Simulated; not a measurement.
**NaBr (singlet): one geometry, many settings at distance Br1–Na2 = 2.507 Å**

Aim: run NaBr (singlet) at one geometry under a spread of methods and options, and see what each costs and gives.

Computed with an electronic-structure code, Gaussian basis. Level: the settings change from run to run.

54 further runs of the same task are left out: 33 for a known fault of the program, 19 that didn't finish, 2 set aside as unsound or not needed. Runs told in other sessions of the task aren't counted.

## 1. The geometry

The geometry derives from a PBE0/def2-TZVP stationary point (not a proven minimum). One bond is set to the value named and the two fragments are kept rigid. No spin-orbit coupling is included. The filled d shell of Br may be among the frozen orbitals whatever the setting's name suggests.

2 atoms, charge 0, spin multiplicity 1.

Atoms are counted from 1 here; the program's logs count them from 0.

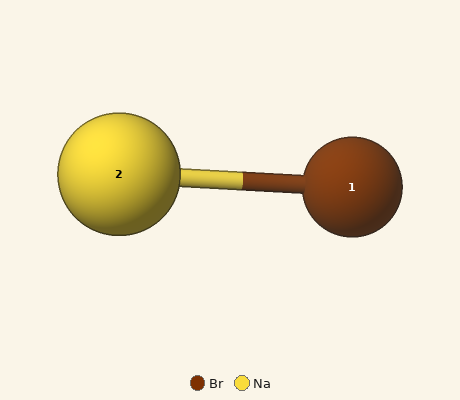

The structure; bromine brown, sodium yellow; atoms are numbered from 1 in the order of the file.

As a file:

```mol
BrNa
  3D, bonds by distance, orders not assigned

  2  1  0  0  0  0  0  0  0  0999 V2000
    0.0000    0.0000    0.0000 Br  0  0
    0.0000    0.0000    2.5068 Na  0  0
  1  2  8  0
M  END
```

## 2. MRCISD+Q(relaxed)(6,3)/cc-pVDZ

The input, in.yaml:

```yaml
crystal:
  periodic: [false, false, false]
  atoms:
    - {symbol: Br, position_ang: [0.000000, 0.000000, 0.000000]}
    - {symbol: Na, position_ang: [0.000000, 0.000000, 2.506800]}
basis:
  gaussian: {orbitals: cc-pVDZ}
correlation: {method: fic_mrcisd_q_relaxed, electrons: outside_noble_gas, active_space: {window: {electrons: 6, orbitals: 3}}}
```

Command:

```bash
$ dft run in.yaml --threads 1 --pin off --events-out ev --progress --plain --max-ram 2393MiB
```

The program printed, shortened:

```text
Functional definition: HF
  name "HF"
  cite "Fock, Z. Phys. 61, 126 (1930) doi:10.1007/BF01340294"
  parent pbe
[...]
482 factors; integrals over basis functions are off by at most 2.3e-4 eV
[...]
mean field -74404.72296956 eV, -2734.3231357985 hartree, gradient 2.3e-6 eV, S^2 0.000000; 0 other end points of the search recorded, 0 dependent functions left out
reference -74404.72296956 eV, -2734.3231357985 hartree; 23, 23 occupied and 22, 22 virtual orbitals, 482 factors
state -74404.72296956 eV, -2734.3231357985 hartree
contracted CI cycle   1: correlation 0.00000000 eV, 0.0000000000 hartree, residual 1.46e1 eV
contracted CI cycle   2: correlation -3.36931777 eV, -0.1238201443 hartree, residual 1.51e0 eV
contracted CI cycle   3: correlation -3.41626240 eV, -0.1255453274 hartree, residual 3.87e-1 eV
contracted CI cycle   4: correlation -3.41946912 eV, -0.1256631723 hartree, residual 8.58e-2 eV
contracted CI cycle   5: correlation -3.41968342 eV, -0.1256710476 hartree, residual 3.12e-2 eV
contracted CI cycle   6: correlation -3.41970744 eV, -0.1256719305 hartree, residual 9.50e-3 eV
contracted CI cycle   7: correlation -3.41970947 eV, -0.1256720049 hartree, residual 2.52e-3 eV
contracted CI cycle   8: correlation -3.41970962 eV, -0.1256720107 hartree, residual 8.80e-4 eV
contracted CI cycle   9: correlation -3.41970964 eV, -0.1256720114 hartree, residual 2.53e-4 eV
state -74404.72296956 eV, -2734.3231357985 hartree; corrected -74408.34486004 eV, -2734.4562378187 hartree
WARN: 3 active orbitals are nearly empty or full. The corrections depend on them more than the energy does, and are more stable in an active space without them
Total energy: -74408.34486004 eV, -2734.4562378187 hartree
```

It took 1.3 s on 1 thread of INTEL XEON PLATINUM 8581C at 2.10GHz, shared host.

From the report: 1 determinant; active occupations 2.00, 2.00, 2.00. The report marks this result as in doubt.

## 3. HF/aug-cc-pVDZ

The input, in.yaml:

```yaml
crystal:
  periodic: [false, false, false]
  atoms:
    - {symbol: Br, position_ang: [0.000000, 0.000000, 0.000000]}
    - {symbol: Na, position_ang: [0.000000, 0.000000, 2.506800]}
basis:
  gaussian: {orbitals: aug-cc-pVDZ}
magnetization: {spin_polarized: false}
hamiltonian: {xc: hf}
scf: {lower_state_search: off}
output: {orbitals: {seedname: orbitals}}
```

The command is unchanged.

The program printed:

```text
Functional definition: HF
  name "HF"
  cite "Fock, Z. Phys. 61, 126 (1930) doi:10.1007/BF01340294"
  parent pbe
  exchange = exact_x
  correlation = 0
these checks for a lower state are left out or cut short: stability, starts, cluster_reference, orbital_swaps, neighbouring_geometries, increment
646 factors; integrals over basis functions are off by at most 4.9e-4 eV
mean field evaluation 1: about -74404.1822 eV, gradient 1.3e1 eV
mean field evaluation 2: about -74404.1928 eV, gradient 1.3e1 eV
mean field evaluation 4: about -74404.8539 eV, gradient 4.4e-1 eV
mean field evaluation 8: about -74404.8561 eV, gradient 1.3e-4 eV
mean field -74404.85609586 eV, -2734.3280281000 hartree, gradient 2.2e-6 eV, S^2 0.000000; 0 other end points of the search recorded, 0 dependent functions left out
reference -74404.85609586 eV, -2734.3280281000 hartree; 23, 23 occupied and 40, 40 virtual orbitals, 646 factors
Total energy: -74404.85609586 eV, -2734.3280281000 hartree
Checks for a lower state left out: stability, starts, cluster_reference, orbital_swaps, neighbouring_geometries, increment
```

It took 0.66 s on 1 thread of INTEL XEON PLATINUM 8581C at 2.10GHz, shared host.

## 4. HF/cc-pVDZ

Changes to in.yaml since step 3:

```diff
@@ -6,6 +6,5 @@
 basis:
-  gaussian: {orbitals: aug-cc-pVDZ}
+  gaussian: {orbitals: cc-pVDZ}
 magnetization: {spin_polarized: false}
 hamiltonian: {xc: hf}
-scf: {lower_state_search: off}
 output: {orbitals: {seedname: orbitals}}
```

Launched as before.

The program printed:

```text
Functional definition: HF
  name "HF"
  cite "Fock, Z. Phys. 61, 126 (1930) doi:10.1007/BF01340294"
  parent pbe
  exchange = exact_x
  correlation = 0
482 factors; integrals over basis functions are off by at most 2.3e-4 eV
mean field evaluation 1: about -74404.0418 eV, gradient 1.3e1 eV
mean field evaluation 2: about -74404.0587 eV, gradient 1.3e1 eV
mean field evaluation 4: about -74404.7187 eV, gradient 4.7e-1 eV
mean field evaluation 8: about -74404.7230 eV, gradient 1.5e-4 eV
mean field -74404.72296956 eV, -2734.3231357985 hartree, gradient 3.4e-5 eV, S^2 0.000000; 0 other end points of the search recorded, 0 dependent functions left out
reference -74404.72296956 eV, -2734.3231357985 hartree; 23, 23 occupied and 22, 22 virtual orbitals, 482 factors
Total energy: -74404.72296956 eV, -2734.3231357985 hartree
```

Wall time 0.42 s (1 thread of INTEL XEON PLATINUM 8581C at 2.10GHz, shared host).

## 5. CCSDTQ/STO-3G

The input, in.yaml:

```yaml
crystal:
  periodic: [false, false, false]
  atoms:
    - {symbol: Br, position_ang: [0.000000, 0.000000, 0.000000]}
    - {symbol: Na, position_ang: [0.000000, 0.000000, 2.506800]}
basis:
  gaussian: {orbitals: STO-3G}
magnetization: {spin_polarized: false}
hamiltonian: {xc: {name: r2SCAN}}
correlation: {method: ccsdtq, electrons: outside_noble_gas}
scf: {omitted_lower_state_checks: [cluster_reference]}
```

The command is unchanged.

The program printed, shortened:

```text
Functional definition: r2SCAN
  name "r2SCAN"
  cite "Furness, Kaplan, Ning, Perdew & Sun, J. Phys. Chem. Lett. 11, 8208 (2020) doi:10.1021/acs.jpclett.0c02405"
  cite "Furness, Kaplan, Ning, Perdew & Sun, J. Phys. Chem. Lett. 11, 9248 (2020) doi:10.1021/acs.jpclett.0c03077"
  parent r2scan
[...]
342 factors; integrals over basis functions are off by at most 9.9e-8 eV
[...]
mean field -73644.07581305 eV, -2706.3698683823 hartree, gradient 3.7e-6 eV, S^2 0.000000; 0 other end points of the search recorded, 0 dependent functions left out
19 core orbitals not correlated: weight in the atoms' cores, before any rotation towards them, 1.000 or more for the frozen orbitals, at most 0.000 for the correlated occupied ones
reference -73595.27020751 eV, -2704.5762954600 hartree; 4, 4 occupied and 4, 4 virtual orbitals, 342 factors
second order -0.09810728 eV of doubles, -0.04046666 eV of singles
cycle   1  -0.13056152 eV  change    6.4e-3 eV  update   1.3e-2
[...]
cycle  11  -0.13812892 eV  change    1.7e-8 eV  update   5.0e-7
Total energy: -73595.40833642 eV, -2704.5813716040 hartree
Checks for a lower state left out: cluster_reference
```

Wall time 1.4 s (1 thread of INTEL XEON PLATINUM 8581C at 2.10GHz, shared host).

From the report: correlation -0.1381 eV; T1 0.012; largest double amplitude 0.02. The orbitals are Kohn-Sham ones, so correlation energy and T1 don't compare with those on Hartree-Fock orbitals.

## 6. BCCD on UHF/cc-pVDZ

The input, in.yaml:

```yaml
crystal:
  periodic: [false, false, false]
  atoms:
    - {symbol: Br, position_ang: [0.000000, 0.000000, 0.000000]}
    - {symbol: Na, position_ang: [0.000000, 0.000000, 2.506800]}
basis:
  gaussian: {orbitals: cc-pVDZ}
magnetization: {spin_polarized: true, initial_magnetization: 0}
correlation: {method: bccd, electrons: valence, diis_vectors: 1}
accuracy: high
scf: {lower_state_search: off}
```

The command is unchanged.

The program printed, shortened:

```text
Functional definition: HF
  name "HF"
  cite "Fock, Z. Phys. 61, 126 (1930) doi:10.1007/BF01340294"
  parent pbe
[...]
832 factors; integrals over basis functions are off by at most 4.6e-9 eV
[...]
mean field -74404.72317897 eV, -2734.3231434944 hartree, gradient 2.0e-8 eV, S^2 0.000000; 0 other end points of the search recorded, 0 dependent functions left out
10 core orbitals not correlated: weight in the atoms' cores, before any rotation towards them, 1.000 or more for the frozen orbitals, at most 0.000 for the correlated occupied ones
reference -74404.72317897 eV, -2734.3231434944 hartree; 13, 13 occupied and 22, 22 virtual orbitals, 832 factors
second order -3.66917939 eV of doubles, -0.00000000 eV of singles
cycle   1  -3.84757101 eV  change   -1.8e-1 eV  update   3.3e-2
[...]
cycle  33  -3.90237916 eV  change   2.0e-11 eV  update   1.5e-9
Total energy: -74408.62555813 eV, -2734.4665532832 hartree
Checks for a lower state left out: stability, starts, cluster_reference, orbital_swaps, neighbouring_geometries, increment
```

It took 3.2 s on 1 thread of INTEL XEON PLATINUM 8581C at 2.10GHz, shared host.

From the report: ⟨S²⟩ of the determinant 0.000 (pure singlet: 0.00); correlation -3.9024 eV; largest double amplitude 0.04.

## 7. MP2 on RHF/def2-SVPD

The input, in.yaml:

```yaml
crystal:
  periodic: [false, false, false]
  atoms:
    - {symbol: Br, position_ang: [0.000000, 0.000000, 0.000000]}
    - {symbol: Na, position_ang: [0.000000, 0.000000, 2.506800]}
basis:
  gaussian: {orbitals: def2-SVPD}
magnetization: {spin_polarized: false}
correlation: {method: mp2, electrons: all}
accuracy: high
output: {forces: true}
```

The command is unchanged.

The program printed, shortened:

```text
Functional definition: HF
  name "HF"
  cite "Fock, Z. Phys. 61, 126 (1930) doi:10.1007/BF01340294"
  parent pbe
[...]
950 factors; integrals over basis functions are off by at most 4.6e-9 eV
[...]
mean field -74395.52132802 eV, -2733.9849817094 hartree, gradient 2.4e-8 eV, S^2 0.000000; 0 other end points of the search recorded, 0 dependent functions left out
reference -74395.52132802 eV, -2733.9849817094 hartree; 23, 23 occupied and 36, 36 virtual orbitals, 950 factors
second order -7.69576621 eV of doubles, -0.00000000 eV of singles
[...]
Total energy: -74403.21709424 eV, -2734.2677959014 hartree
Atom 0 at     0.000000     0.000000     0.000000 Å, force     0.000000     0.000000    -0.355085 eV/Å
Atom 1 at     0.000000     0.000000     2.506800 Å, force    -0.000000    -0.000000     0.355085 eV/Å
Dipole moment:     0.000000     0.000000     1.967644 e Å
```

Wall time 1.7 s (1 thread of INTEL XEON PLATINUM 8581C at 2.10GHz, shared host).

## 8. MP2 on UHF/def2-mTZVP

The input, in.yaml:

```yaml
crystal:
  periodic: [false, false, false]
  atoms:
    - {symbol: Br, position_ang: [0.000000, 0.000000, 0.000000]}
    - {symbol: Na, position_ang: [0.000000, 0.000000, 2.506800]}
basis:
  gaussian: {orbitals: def2-mTZVP}
magnetization: {spin_polarized: true, initial_magnetization: 0}
correlation: {method: mp2, electrons: outside_noble_gas}
scf: {lower_state_search: light}
output: {forces: true}
```

Same command.

The program printed, shortened:

```text
Functional definition: HF
  name "HF"
  cite "Fock, Z. Phys. 61, 126 (1930) doi:10.1007/BF01340294"
  parent pbe
[...]
479 factors; integrals over basis functions are off by at most 5.1e-4 eV
[...]
mean field -74405.38633486 eV, -2734.3475140239 hartree, gradient 5.6e-6 eV, S^2 0.000000; 0 other end points of the search recorded, 0 dependent functions left out
19 core orbitals not correlated: weight in the atoms' cores, before any rotation towards them, 1.000 or more for the frozen orbitals, at most 0.000 for the correlated occupied ones
reference -74405.38633486 eV, -2734.3475140239 hartree; 4, 4 occupied and 27, 27 virtual orbitals, 479 factors
second order -3.63304636 eV of doubles, -0.00000000 eV of singles
[...]
Total energy: -74409.01938122 eV, -2734.4810260149 hartree
Atom 0 at     0.000000     0.000000     0.000000 Å, force    -0.000000    -0.000000    -0.283470 eV/Å
Atom 1 at     0.000000     0.000000     2.506800 Å, force     0.000000     0.000000     0.283470 eV/Å
Dipole moment:     0.000000    -0.000000     2.012529 e Å
```

Run time: 0.75 s. Hardware: 1 thread of INTEL XEON PLATINUM 8581C at 2.10GHz, shared host.

From the report: ⟨S²⟩ of the determinant 0.000 (pure singlet: 0.00).

## 9. CASSCF(4,8)/6-31G

The input, in.yaml:

```yaml
crystal:
  periodic: [false, false, false]
  atoms:
    - {symbol: Br, position_ang: [0.000000, 0.000000, 0.000000]}
    - {symbol: Na, position_ang: [0.000000, 0.000000, 2.506800]}
basis:
  gaussian: {orbitals: 6-31G, fitting: {mean_field: def2-universal-jkfit}}
correlation: {active_space: {window: {electrons: 4, orbitals: 8}}}
```

Launched as before.

The program printed:

```text
Functional definition: HF
  name "HF"
  cite "Fock, Z. Phys. 61, 126 (1930) doi:10.1007/BF01340294"
  parent pbe
  exchange = exact_x
  correlation = 0
378 factors; integrals over basis functions are off by at most 4.9e-2 eV
mean field evaluation 1: about -74394.6807 eV, gradient 1.3e1 eV
mean field evaluation 2: about -74395.2711 eV, gradient 7.5e0 eV
mean field evaluation 4: about -74395.3327 eV, gradient 1.3e-1 eV
mean field -74395.33288014 eV, -2733.9780563775 hartree, gradient 9.4e-7 eV, S^2 0.000000; 0 other end points of the search recorded, 0 dependent functions left out
reference -74395.33288014 eV, -2733.9780563775 hartree; 23, 23 occupied and 19, 19 virtual orbitals, 378 factors
state -74395.73074766 eV, -2733.9926777392 hartree
Total energy: -74395.73074766 eV, -2733.9926777392 hartree
```

Wall time 8 s (1 thread of INTEL XEON PLATINUM 8581C at 2.10GHz, shared host).

From the report: 784 determinants; active occupations 1.99, 1.99, 0.01, 0.01, 0.00, 0.00, 0.00, 0.00.

## 10. CCSD on UHF/cc-pVDZ

The input, in.yaml:

```yaml
crystal:
  periodic: [false, false, false]
  atoms:
    - {symbol: Br, position_ang: [0.000000, 0.000000, 0.000000]}
    - {symbol: Na, position_ang: [0.000000, 0.000000, 2.506800]}
basis:
  gaussian: {orbitals: cc-pVDZ, point_charges: [{charge: -1.00, position_ang: [3.724, 0.565, -0.522]}]}
magnetization: {spin_polarized: true, initial_magnetization: 0}
correlation: {method: ccsd, electrons: all, diis_vectors: 1}
output: {forces: true}
```

Same command.

The program printed, shortened:

```text
Functional definition: HF
  name "HF"
  cite "Fock, Z. Phys. 61, 126 (1930) doi:10.1007/BF01340294"
  parent pbe
[...]
482 factors; integrals over basis functions are off by at most 2.3e-4 eV
[...]
mean field -74404.14149337 eV, -2734.3017669430 hartree, gradient 3.8e-6 eV, S^2 0.000000; 2 other end points of the search recorded, 0 dependent functions left out
determinant -74404.14149337 eV, -2734.3017669430 hartree, with singles and doubles -74408.26187871 eV, -2734.4531883111 hartree
determinant -74401.94298000 eV, -2734.2209730669 hartree, with singles and doubles -74405.46681544 eV, -2734.3504716307 hartree
determinant -74401.74366399 eV, -2734.2136483383 hartree, with singles and doubles -74405.26063821 eV, -2734.3428947573 hartree
reference -74404.14149337 eV, -2734.3017669430 hartree; 23, 23 occupied and 22, 22 virtual orbitals, 482 factors
second order -3.91327140 eV of doubles, -0.00000000 eV of singles
cycle   1  -4.11761605 eV  change   -5.2e-2 eV  update   1.6e-2
[...]
cycle  18  -4.12297526 eV  change   -6.9e-8 eV  update   1.2e-6
[...]
Total energy: -74408.26446863 eV, -2734.4532834892 hartree
Atom 0 at     0.000000     0.000000     0.000000 Å, force    -0.544981    -0.082684    -0.093881 eV/Å
Atom 1 at     0.000000     0.000000     2.506800 Å, force     0.265172     0.040232    -0.045397 eV/Å
Dipole moment:     0.233581     0.035439     1.766703 e Å
```

Wall time 13 s (1 thread of INTEL XEON PLATINUM 8581C at 2.10GHz, shared host); peak memory 0.28 GiB.

From the report: ⟨S²⟩ of the determinant 0.000 (pure singlet: 0.00); correlation -4.1230 eV; T1 0.005; largest double amplitude 0.04.

## 11. All runs side by side

Where basis and cores are those of an earlier RCCSDTQ/cc-pVDZ run (-74408.3379 eV), and the records show the same count of frozen orbitals and kind of state, the miss against it is given; a blank cell means that this couldn't be shown. † marks a result that the program doubts.

| level | correlated | functions | energy (eV) | from RCCSDTQ (meV) | time |
| --- | --- | --- | --- | --- | --- |
| MRCISD+Q(relaxed)(6,3)/cc-pVDZ † | outside noble gas | 45 | -74408.3449 | -7.0 | 1.3 s |
| HF/aug-cc-pVDZ |  | 63 | -74404.8561 |  | 0.66 s |
| HF/cc-pVDZ |  | 45 | -74404.7230 | 3614.9 | 0.42 s |
| CCSDTQ/STO-3G (on r2SCAN orbitals) | outside noble gas | 27 | -73595.4083 |  | 1.4 s |
| BCCD on UHF/cc-pVDZ | valence | 45 | -74408.6256 |  | 3.2 s |
| MP2 on RHF/def2-SVPD | all | 59 | -74403.2171 |  | 1.7 s |
| MP2 on UHF/def2-mTZVP | outside noble gas | 50 | -74409.0194 |  | 0.75 s |
| CASSCF(4,8)/6-31G |  | 42 | -74395.7307 |  | 8 s |
| CCSD on UHF/cc-pVDZ (beside a point charge) | all | 45 | -74408.2645 |  | 13 s |

## 12. Results

| quantity | value |
| --- | --- |
| runs | 9 |
| quickest | HF/cc-pVDZ, 0.42 s |
| slowest | CCSD on UHF/cc-pVDZ (beside a point charge), 13 s |

**Reading.** Total energies in different bases, with other cores or another treatment of relativity can't be set against each other. «valence» and «outside noble gas» are the program's key words; the logs give how many orbitals each freezes, and for Ga to Kr the 3d shell needn't follow the word's plain sense. CCSD on UHF/cc-pVDZ (beside a point charge) took 31 times as long as HF/cc-pVDZ; the jobs differ in more than the method. Hartree-Fock, CASSCF and CASCI lack dynamic correlation by design.

Hardware used for the timed runs behind this: one thread of Intel Xeon Platinum 8581C. The machines were shared, and the program was a development build.
